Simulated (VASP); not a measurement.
# LiF (Griceite): F into a neighbouring F vacancy, part 2 of 6

How hard is this move in LiF (Griceite): F into a neighbouring F vacancy? Both ends are relaxed first, then a band of images between them. The start is a cell from a database of measured crystal structures.

VASP 6.6.1; PBEsol; plane waves and PAW (F, Li).

So far. Step 2 (Relax the host): The run ended after 4 ionic steps, 0.001 eV below its first step, once forces and stress met EDIFFG = -0.02.

## (3) Relax the start

System of this step: Li27F26 (Griceite). The cell holds 53 atoms: 26 F and 27 Li. Cell: a = 8.504 Å, b = 8.504 Å, c = 8.504 Å, α = 60.0°, β = 60.0°, γ = 60.0°. It derives from LiF (Griceite). Nearest the centre at fractional (0.167, 0.167, 0.333): Li37 at 1.39 Å, Li31 at 1.43 Å, F1 at 1.43 Å, Li39 at 2.44 Å, F3 at 2.45 Å, F19 at 2.46 Å, F7 at 2.46 Å, F9 at 2.46 Å. The cell carries charge +1.

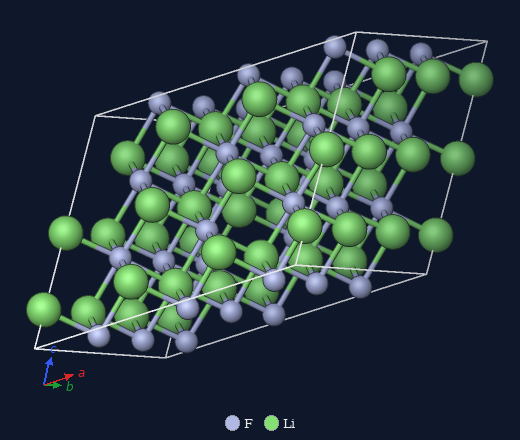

The cell of this step (fluorine light blue, lithium green). Some periodic images of atoms are drawn too.

A path needs two true minima; the start is relaxed with symmetry off.

This cell carries charge +1, set by NELECT and balanced by a uniform background.

Contents of INCAR:

```
SYSTEM = Li27F26
PREC = Normal
ENCUT = 400
EDIFF = 1E-05
NELM = 120
ISMEAR = 0
SIGMA = 0.05
LREAL = Auto
ALGO = Fast
GGA = PS
NELECT = 208
LORBIT = 11
LWAVE = .FALSE.
LCHARG = .FALSE.
KPAR = 6
IBRION = 2
NSW = 60
ISIF = 2
EDIFFG = -0.05
POTIM = 0.4
MAXMIX = 40
ISYM = 0
```

Contents of POSCAR:

```
Li27F26
1.0
    0.0000000000      6.0133388313      6.0133388313
    6.0133388313      0.0000000000      6.0133388313
    6.0133388313      6.0133388313      0.0000000000
F Li
26 27
Direct
    0.1680078035      0.1664245435      0.5013915152
    0.1710816643      0.1637362838      0.8319294943
    0.1691322582      0.4987469541      0.1661338387
    0.1671339657      0.5013510352      0.4996272316
    0.1668187034      0.4982444637      0.8326394680
    0.1652505136      0.8337767930      0.1682149331
    0.1675527941      0.8324742863      0.4982584669
    0.1709511268      0.8323971772      0.8333528509
    0.5010765685      0.1650088168      0.1593073547
    0.5014187714      0.1659706948      0.4992917922
    0.4940008960      0.1714098794      0.8356339238
    0.4987810345      0.5034242740      0.1700365271
    0.4983925668      0.5021644108      0.4961260352
    0.4966414785      0.5010861511      0.8326097564
    0.4983852932      0.8346212002      0.1651391869
    0.4990584458      0.8325909922      0.5010599119
    0.5010281596      0.8333722957      0.8352691409
    0.8350768614      0.1632553796      0.1673565697
    0.8316096971      0.1714317653      0.4981589363
    0.8307680614      0.1681879280      0.8317453422
    0.8320636575      0.4980029777      0.1688436299
    0.8347305736      0.4970503788      0.4992665657
    0.8314628692      0.4963866974      0.8377299133
    0.8344520662      0.8312250442      0.1696210353
    0.8363541259      0.8311554885      0.4994811247
    0.8288052049      0.8329330241      0.8367132952
    0.0007308859      0.0018477941     -0.0022136832
   -0.0050215783      0.0010465384      0.3329308060
   -0.0014039910     -0.0007254195      0.6703315149
    0.0015216616      0.3333695561     -0.0000397110
   -0.0011883330      0.3342062730      0.3353747219
   -0.0015569776      0.3274041062      0.6717349808
   -0.0020848543      0.6640108969      0.0021946106
   -0.0002023000      0.6697374057      0.3313695122
    0.0033485373      0.6673719293      0.6655436925
    0.3287219694     -0.0004251680      0.0016987685
    0.3290873706      0.0019558375      0.3372091450
    0.3341922136      0.0019752931      0.6651711639
    0.3321114525      0.3321785653      0.0012676111
    0.3319405207      0.3369408537      0.3312875679
    0.3241623005      0.3343018374      0.6707666863
    0.3348800517      0.6617909329      0.0069274351
    0.3349945454      0.6622092656      0.3336309962
    0.3344806329      0.6672887738      0.6643615496
    0.6675092135     -0.0014296857      0.0000816747
    0.6659589819     -0.0024532869      0.3329772953
    0.6629694269      0.0000623395      0.6666259957
    0.6640657022      0.3357550229      0.0024240770
    0.6647360774      0.3345038279      0.3338641778
    0.6645014310      0.3316428185      0.6697712004
    0.6625427406      0.6672781383      0.0021601753
    0.6702208153      0.6685248200      0.3284802546
    0.6653326116      0.6608904478      0.6685331245
```

Contents of KPOINTS:

```
Automatic mesh
0
Gamma
2 2 2
0 0 0
```

Potentials, in the order of the species: F and Li (PBE family, release 64).

Command:

```console
$ mpirun -np 6 vasp_std
```

Log:

```text
[banner, memory and clock lines left out]
running    6 mpi-ranks, on    1 nodes
 distrk:  each k-point on    1 cores,    6 groups
 distr:  one band on    1 cores,    1 groups

 POSCAR found type information on POSCAR F Li
 POSCAR found :  2 types and      53 ions
 [... a notice as in an earlier step ...]

 [... a notice as in an earlier step ...]

 LDA part: xc-table for (Slater+PW92), standard interpolation
 POSCAR, INCAR and KPOINTS ok, starting setup
 FFT: planning ... GRIDC
 FFT: planning ... GRID_SOFT
 FFT: planning ... GRID
 WAVECAR not read
 entering main loop
       N       E                     dE             d eps       ncg     rms          rms(c)
DAV:   1     0.116615942915E+04    0.11662E+04   -0.99484E+04  2160   0.121E+03
DAV:   2    -0.200706673393E+03   -0.13669E+04   -0.13383E+04  2528   0.315E+02
DAV:   3    -0.270860935294E+03   -0.70154E+02   -0.69918E+02  2400   0.761E+01
DAV:   4    -0.271354293088E+03   -0.49336E+00   -0.49280E+00  2368   0.721E+00
DAV:   5    -0.271358123719E+03   -0.38306E-02   -0.38289E-02  2416   0.598E-01BRMIX: very serious problems
 the old and the new charge density differ
 old charge density:   209.00000 new  207.99991
BRMIX: very serious problems
 the old and the new charge density differ
 old charge density:   209.00000 new  207.99991
BRMIX: very serious problems
 the old and the new charge density differ
 old charge density:   209.00000 new  207.99991
BRMIX: very serious problems
 the old and the new charge density differ
 old charge density:   209.00000 new  207.99991
BRMIX: very serious problems
 the old and the new charge density differ
 old charge density:   209.00000 new  207.99991
BRMIX: very serious problems
 the old and the new charge density differ
 old charge density:   209.00000 new  207.99991
    0.188E+01
RMM:   6    -0.261102822096E+03    0.10255E+02   -0.37529E+01  2096   0.164E+01    0.706E+00
RMM:   7    -0.260905625235E+03    0.19720E+00   -0.28157E+00  2096   0.367E+00    0.479E+00
RMM:   8    -0.260760187956E+03    0.14544E+00   -0.65873E-01  2096   0.314E+00    0.922E-01
RMM:   9    -0.260745685648E+03    0.14502E-01   -0.82017E-02  2096   0.726E-01    0.465E-01
RMM:  10    -0.260754761804E+03   -0.90762E-02   -0.83524E-02  2096   0.777E-01    0.532E-01
RMM:  11    -0.260748892815E+03    0.58690E-02   -0.13094E-02  2096   0.334E-01    0.171E-01
RMM:  12    -0.260748768305E+03    0.12451E-03   -0.34852E-03  2096   0.166E-01    0.436E-02
RMM:  13    -0.260748863894E+03   -0.95590E-04   -0.16899E-04  1899   0.370E-02    0.393E-02
RMM:  14    -0.260748850287E+03    0.13607E-04   -0.17924E-04  2068   0.337E-02    0.654E-03
RMM:  15    -0.260748852385E+03   -0.20974E-05   -0.21576E-05  1315   0.129E-02
   1 F= -.26074885E+03 E0= -.26074885E+03  d E =-.260749E+03
 curvature:   0.00 expect dE= 0.000E+00 dE for cont linesearch  0.000E+00
 trial: gam= 0.00000 g(F)=  0.910E+00 g(S)=  0.000E+00 ort = 0.000E+00 (trialstep = 0.100E+01)
 search vector abs. value=  0.910E+00
 bond charge predicted
       N       E                     dE             d eps       ncg     rms          rms(c)
DAV:   1    -0.261338032622E+03   -0.58918E+00   -0.83034E+01  2114   0.314E+01    0.105E+00
RMM:   2    -0.261547120703E+03   -0.20909E+00   -0.20695E+00  2096   0.450E+00    0.188E+00
RMM:   3    -0.261506826587E+03    0.40294E-01   -0.95767E-02  2096   0.110E+00    0.141E+00
RMM:   4    -0.261469262000E+03    0.37565E-01   -0.22997E-01  2096   0.133E+00    0.257E-01
RMM:   5    -0.261470377795E+03   -0.11158E-02   -0.17762E-02  2096   0.359E-01    0.266E-01
RMM:   6    -0.261469153145E+03    0.12246E-02   -0.23895E-03  2096   0.159E-01    0.919E-02
RMM:   7    -0.261469037092E+03    0.11605E-03   -0.13697E-03  2096   0.105E-01    0.222E-02
RMM:   8    -0.261469034724E+03    0.23678E-05   -0.68897E-05  1855   0.244E-02
   2 F= -.26146903E+03 E0= -.26146903E+03  d E =-.720182E+00
[...]
3 F= -.26182726E+03 E0= -.26182726E+03  d E =-.107841E+01
[...]
4 F= -.26191510E+03 E0= -.26191510E+03  d E =-.878321E-01
[...]
5 F= -.26196905E+03 E0= -.26196905E+03  d E =-.141789E+00
[...]
6 F= -.26198279E+03 E0= -.26198279E+03  d E =-.137383E-01
 trial-energy change:   -0.013738  1 .order   -0.013645   -0.018467   -0.008823
 step:   3.0475(harm=  3.1939)  dis= 0.01446  next Energy=  -261.986493 (dE=-0.174E-01)
 bond charge predicted
       N       E                     dE             d eps       ncg     rms          rms(c)
DAV:   1    -0.261981322815E+03    0.14692E-02   -0.34136E+00  2114   0.656E+00    0.231E-01
RMM:   2    -0.261986813190E+03   -0.54904E-02   -0.61551E-02  2096   0.815E-01    0.405E-02
RMM:   3    -0.261986794787E+03    0.18402E-04   -0.24254E-03  2096   0.187E-01    0.182E-02
RMM:   4    -0.261986812425E+03   -0.17638E-04   -0.22550E-04  2078   0.463E-02    0.106E-02
RMM:   5    -0.261986813086E+03   -0.66091E-06   -0.28486E-05  1464   0.160E-02
   7 F= -.26198681E+03 E0= -.26198681E+03  d E =-.177603E-01
 curvature:  -1.75 expect dE=-0.128E-02 dE for cont linesearch -0.305E-04
 trial: gam= 0.04776 g(F)=  0.733E-03 g(S)=  0.000E+00 ort = 0.462E-03 (trialstep = 0.194E+01)
 search vector abs. value=  0.805E-03
 reached required accuracy - stopping structural energy minimisation
```

Elapsed: 2.6 min, on 6 MPI ranks of Intel Xeon 6975P-C (Granite Rapids), shared host; peak memory 2.7 GiB; 16 min of CPU time.

Parts of OUTCAR (step 3):

```text
NELECT = 208

 ion  position               nearest neighbor table
   1  0.168  0.166  0.501-  37 1.98  38 1.98  32 1.99  40 2.01  31 2.02  29 2.02
   2  0.171  0.164  0.832-  41 1.95  36 1.97  38 1.98  27 2.00  32 2.00  30 2.03
   3  0.169  0.499  0.166-  40 1.97  42 1.98  39 1.99  31 2.01  33 2.02  34 2.02
   4  0.167  0.501  0.500-  41 1.97  43 1.98  35 2.00  40 2.00  34 2.02  32 2.06
   5  0.167  0.498  0.833-  41 1.96  30 1.99  35 1.99  39 2.01  33 2.02  44 2.02
   6  0.165  0.834  0.168-  36 1.98  34 1.98  28 2.00  42 2.00  27 2.01  43 2.02
   7  0.168  0.832  0.498-  35 1.98  37 1.99  44 2.00  43 2.01  28 2.03  29 2.04
   8  0.171  0.832  0.833-  38 2.00  27 2.01  44 2.01  29 2.02  42 2.03  33 2.05
   9  0.501  0.165  0.159-  45 1.96  39 1.97  48 2.01  37 2.02  46 2.04  40 2.07
  10  0.501  0.166  0.499-  47 1.98  38 1.99  49 2.00  46 2.01  40 2.03  41 2.04
  11  0.494  0.171  0.836-  39 1.96  50 1.99  41 2.01  36 2.03  45 2.03  47 2.05
  12  0.499  0.503  0.170-  43 1.94  42 1.97  51 1.97  49 1.98  40 2.00  48 2.02
  13  0.498  0.502  0.496-  43 1.96  49 1.98  44 2.00  52 2.03  50 2.04  41 2.06
  14  0.497  0.501  0.833-  53 1.98  44 1.99  50 2.00  39 2.01  42 2.02  48 2.03
  15  0.498  0.835  0.165-  51 1.99  45 2.00  36 2.00  52 2.02  43 2.02  37 2.04
  16  0.499  0.833  0.501-  44 1.98  46 2.00  38 2.01  53 2.01  37 2.01  52 2.02
  17  0.501  0.833  0.835-  51 1.98  47 1.98  36 2.00  38 2.03  42 2.03  53 2.04
  18  0.835  0.163  0.167-  28 1.96  27 1.99  46 2.01  48 2.02  30 2.02  49 2.03
  19  0.832  0.171  0.498-  31 1.98  49 1.99  50 2.00  28 2.02  29 2.04  47 2.04
  20  0.831  0.168  0.832-  32 1.97  50 1.97  29 1.99  45 2.00  27 2.02  48 2.03
  21  0.832  0.498  0.169-  52 1.99  49 1.99  33 2.00  31 2.00  30 2.01  51 2.02
  22  0.835  0.497  0.499-  31 1.96  53 2.00  52 2.02  50 2.02  32 2.02  34 2.03
  23  0.831  0.496  0.838-  48 1.97  30 2.00  32 2.01  51 2.02  53 2.02  35 2.06
  24  0.834  0.831  0.170-  52 1.97  34 1.97  46 1.98  33 2.01  45 2.02  27 2.03
  25  0.836  0.831  0.499-  28 1.98  34 1.98  35 2.00  47 2.02  46 2.03  53 2.05
  26  0.829  0.833  0.837-  45 1.98  51 2.00  33 2.01  47 2.02  29 2.02  35 2.03
  27  0.001  0.002  0.998-  18 1.99   2 2.00   8 2.01   6 2.01  20 2.02  24 2.03  32 2.77  36 2.80
                            29 2.80  28 2.82  34 2.83  30 2.83  38 2.83  45 2.84  46 2.85  48 2.85
  28  0.995  0.001  0.333-  18 1.96  25 1.98   6 2.00  19 2.02   7 2.03  34 2.80  46 2.81  49 2.82
                            27 2.82  36 2.83  30 2.83  47 2.83  35 2.83  31 2.86  37 2.86  29 2.88
  29  0.999  0.999  0.670-  20 1.99   8 2.02  26 2.02   1 2.02   7 2.04  19 2.04  32 2.80  27 2.80
                            45 2.81  37 2.82  35 2.82  50 2.83  33 2.84  44 2.84  38 2.84  31 2.85
  30  0.002  0.333  1.000-   5 1.99  23 2.00  21 2.01  18 2.02   2 2.03  41 2.77  33 2.81  36 2.81
                            39 2.81  28 2.83  32 2.83  27 2.83  35 2.84  31 2.84  48 2.85  49 2.85
  31  0.999  0.334  0.335-  22 1.96  19 1.98  21 2.00   3 2.01   1 2.02  37 2.82  52 2.82  33 2.82
                            40 2.83  32 2.83  39 2.84  34 2.84  50 2.84  30 2.84  49 2.85  29 2.85
  32  0.998  0.327  0.672-  20 1.97   1 1.99   2 2.00  23 2.01  22 2.02   4 2.06  27 2.77  41 2.80
                            29 2.80  38 2.81  48 2.83  30 2.83  50 2.83  31 2.83  53 2.83  40 2.87
  33  0.998  0.664  0.002-  21 2.00  26 2.01  24 2.01   3 2.02   5 2.02   8 2.05  52 2.78  30 2.81
[...]
53  0.665  0.661  0.669-  14 1.98  22 2.00  16 2.01  23 2.02  17 2.04  25 2.05  50 2.80  48 2.80
                            44 2.80  32 2.83  52 2.84  42 2.84  51 2.85  34 2.86  46 2.86  38 2.86

 Found      8 irreducible k-points:

   k-points           NKPTS =      8   k-points in BZ     NKDIM =      8   number of bands    NBANDS=    131

   dimension x,y,z NGX =    42 NGY =   42 NGZ =   42
   dimension x,y,z NGXF=    84 NGYF=   84 NGZF=   84

   ENCUT  =  400.0 eV  29.40 Ry    5.42 a.u.  13.87 13.87 13.87*2*pi/ulx,y,z

 E-fermi :  -1.1217

 k-point     1 :       0.0000    0.0000    0.0000
  band No.  band energies     occupation
    ...
    100      -1.5589      2.00000
    101      -1.5582      2.00000
    102      -1.4515      2.00000
    103      -1.4510      2.00000
    104      -1.4508      2.00000
    105       5.7209      0.00000
    106       8.1281      0.00000
    107       9.1741      0.00000
    108       9.1758      0.00000
    109       9.1777      0.00000
    ...

 k-point     2 :       0.5000    0.0000    0.0000
  band No.  band energies     occupation
    ...
    100      -1.6189      2.00000
    101      -1.5388      2.00000
    102      -1.5372      2.00000
    103      -1.4993      2.00000
    104      -1.4966      2.00000
    105       5.9387      0.00000
    106       8.2889      0.00000
    107       8.8427      0.00000
    108       9.3607      0.00000
    109       9.5725      0.00000
    ...

  Total      -34.3732708    -34.3749160    -34.3728606      0.2249088      0.2038103      0.2038363
  in kB     -126.6351937   -126.6412551   -126.6336827      0.8285907      0.7508614      0.7509568
  external PRESSURE =    -126.6367105 kB  Pullay stress =       0.0000000 kB

  energy-cutoff  :      400.00
  volume of cell :      434.89
      direct lattice vectors                 reciprocal lattice vectors
     0.000000000  6.013338831  6.013338831    -0.083148483  0.083148483  0.083148483
     6.013338831  0.000000000  6.013338831     0.083148483 -0.083148483  0.083148483
     6.013338831  6.013338831  0.000000000     0.083148483  0.083148483 -0.083148483

 POSITION                                       TOTAL-FORCE (eV/Angst)
 -----------------------------------------------------------------------------------
      3.97380      3.97313      2.00305         0.008346      0.003876     -0.005360
      6.05032      6.04883      1.99435        -0.001127     -0.011477      0.000222
      3.96865      2.00964      3.96463         0.020418     -0.007329      0.012093
      6.02000      4.00561      4.00146         0.010828     -0.013409     -0.016462
      8.02066      6.04747      3.96297        -0.002160      0.004449      0.002989
      6.05465      2.00324      6.04705        -0.010642     -0.010523     -0.015620
      8.02360      3.96522      6.05041        -0.007031      0.008089     -0.006646
     10.01766      6.01786      6.01328        -0.008821      0.005337      0.004662
      2.00550      3.96728      3.96506         0.005356      0.014219      0.010691
      4.00295      6.01457      4.00435         0.000608      0.010054     -0.024147
      6.05585      8.00612      3.95880        -0.004402      0.027192      0.010839
      4.00969      4.00591      6.01234        -0.014216     -0.006585      0.010480
      6.01996      6.01250      6.01327         0.001343      0.008829     -0.001991
      8.01778      8.01464      6.03108         0.001750      0.007757      0.020301
      6.05706      3.96561      8.01355        -0.009468      0.007048      0.003408
      8.01375      6.03652      8.01566         0.014090      0.017111     -0.005280
      9.99859      8.01916      8.01251        -0.019397     -0.009337     -0.002894
      1.99955      6.05205      6.04719         0.009217     -0.015025     -0.013237
      3.97074      8.01606      6.04731         0.005347      0.000150     -0.002962
      6.01399     10.01478      6.00482         0.021971     -0.003134      0.018544
      3.97003      6.05756      8.01343         0.000211     -0.017244     -0.003947
      6.04026      8.01740      8.00982         0.010535      0.005850      0.006494
      8.01908      9.99859      8.00671         0.001976     -0.021072      0.015316
      6.01184      6.01748     10.01466         0.020375      0.007484     -0.007440
      8.02012      8.01986      9.98876        -0.006549     -0.010357     -0.004796
     10.02328     10.01791     10.01291        -0.017756     -0.008716     -0.012894
     12.01795     12.02146     12.02154         0.003829     -0.002625     -0.019226
      8.02418      8.00839     11.82211        -0.007256      0.020687      0.011436
     10.02886     10.02858     12.01488        -0.001393     -0.011374     -0.004700
      8.02202     11.82892      8.01080        -0.003597      0.010363      0.002358
      4.21066      8.02401      8.01276        -0.015894     -0.011881     -0.002645
      6.01666     10.02095      8.00249        -0.005611      0.001388      0.013951
      4.00931      6.01348     10.02054         0.009175     -0.010781      0.003736
      6.02105      8.01999     10.01848        -0.014720     -0.000589     -0.005024
      8.02066     10.01680     10.01764         0.004715      0.010543     -0.003217
     11.83328      8.01563      8.00624         0.001575      0.000303      0.013855
      8.02605      4.20258      8.01192        -0.017833     -0.003984      0.004651
     10.01516      6.02056      8.01889         0.012579     -0.015021     -0.011683
[...]
-----------------------------------------------------------------------------------
    total drift:                                0.002394     -0.006255     -0.047302

  FREE ENERGIE OF THE ION-ELECTRON SYSTEM (eV)
  ---------------------------------------------------
  free  energy   TOTEN  =      -261.9868130862 eV

  energy  without entropy=     -261.9868130862  energy(sigma->0) =     -261.98681309

 total charge
# of ion       s       p       d       tot
------------------------------------------
    1        1.762   4.410   0.000   6.172
    2        1.762   4.410   0.000   6.172
    3        1.762   4.410   0.000   6.172
    4        1.762   4.413   0.000   6.175
    5        1.762   4.410   0.000   6.172
    6        1.762   4.410   0.000   6.172
    7        1.762   4.409   0.000   6.172
    8        1.762   4.413   0.000   6.175
    9        1.762   4.410   0.000   6.172
   10        1.762   4.413   0.000   6.175
   11        1.762   4.409   0.000   6.172
   12        1.762   4.413   0.000   6.175
   13        1.762   4.413   0.000   6.175
   14        1.763   4.425   0.000   6.188
   15        1.762   4.410   0.000   6.172
   16        1.763   4.425   0.000   6.188
   17        1.763   4.425   0.000   6.188
   18        1.762   4.410   0.000   6.172
   19        1.762   4.409   0.000   6.172
   20        1.762   4.413   0.000   6.175
   21        1.762   4.409   0.000   6.172
   22        1.763   4.425   0.000   6.188
   23        1.763   4.425   0.000   6.188
   24        1.762   4.413   0.000   6.175
   25        1.763   4.425   0.000   6.188
   26        1.762   4.413   0.000   6.175
   27        0.090   0.193   0.000   0.283
   28        0.099   0.215   0.000   0.314
   29        0.089   0.193   0.000   0.282
   30        0.099   0.215   0.000   0.314
   31        0.099   0.216   0.000   0.314
   32        0.087   0.188   0.000   0.275
   33        0.089   0.193   0.000   0.282
   34        0.087   0.188   0.000   0.275
   35        0.087   0.188   0.000   0.275
   36        0.099   0.215   0.000   0.314
   37        0.099   0.215   0.000   0.314
[...]
--------------------------------------------------
tot         48.273 120.063   0.000 168.336

[... 1 part as in an earlier step ...]

[... 6 further parts left out ...]
```

(Continued in part 3 of 6.)

[Lines on the potential files, build, host, timing and source positions are cut from VASP's logs without a mark.]

[Logs are printed without paths, hosts, clocks, repeated set-up lines and the standing remarks that a program may print on its own settings, such as how far it seeks lower states.]

[Hosts, paths, dates, database ids (printed as entryN), source tags and the programs' standing remarks are cut or masked in the printed files.]

[Runs that stopped without an error message from VASP are left out.]
